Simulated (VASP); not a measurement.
# How the atoms of CoSi₂ vibrate

CoSi₂ (space group Fm3̄m, No. 225). Drawn are two of the zone-centre modes. The arrows give direction and relative size of each atom's displacement. Modes computed with PBE in VASP (12 × 12 × 12 k-points), at the computed lattice constants.

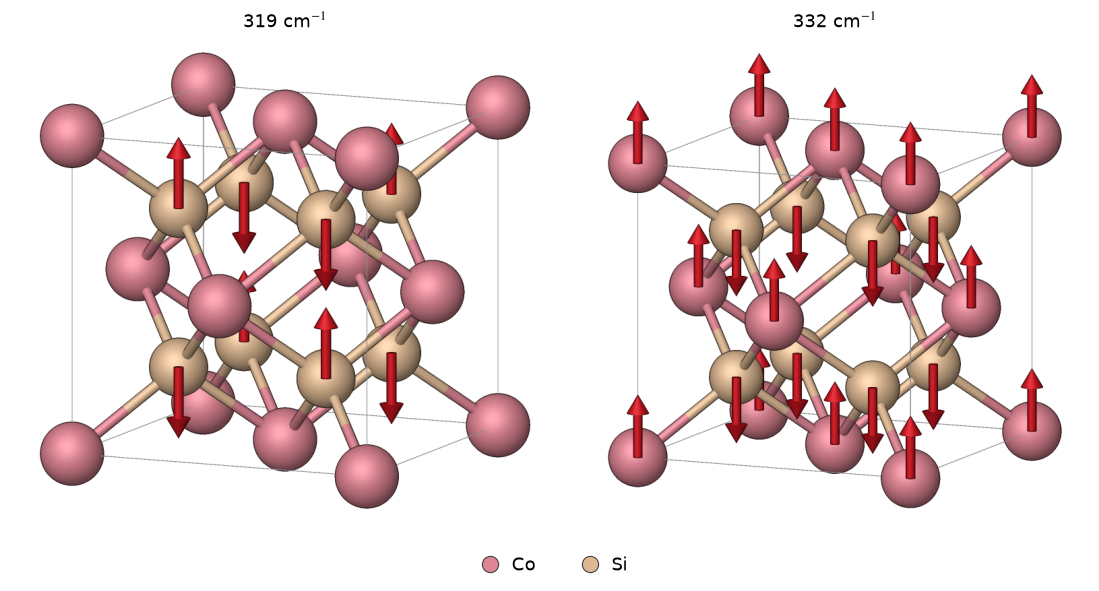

- The mode at 319 cm⁻¹ is threefold, so the motion can also point elsewhere; in it the Co atom stays at rest and the Si atoms move.
- The mode at 332 cm⁻¹ is threefold, so the motion can also point elsewhere; in it Si has 51 % of the kinetic energy.

The run is spin-polarised.

Run time: 2.6 min on 8 MPI ranks of AMD EPYC 7R43 (Zen 3), shared host (VASP, DFPT phonons, PBE, spin-polarised, CoSi2, 3 atoms, k-mesh 12×12×12, cutoff 450 eV).
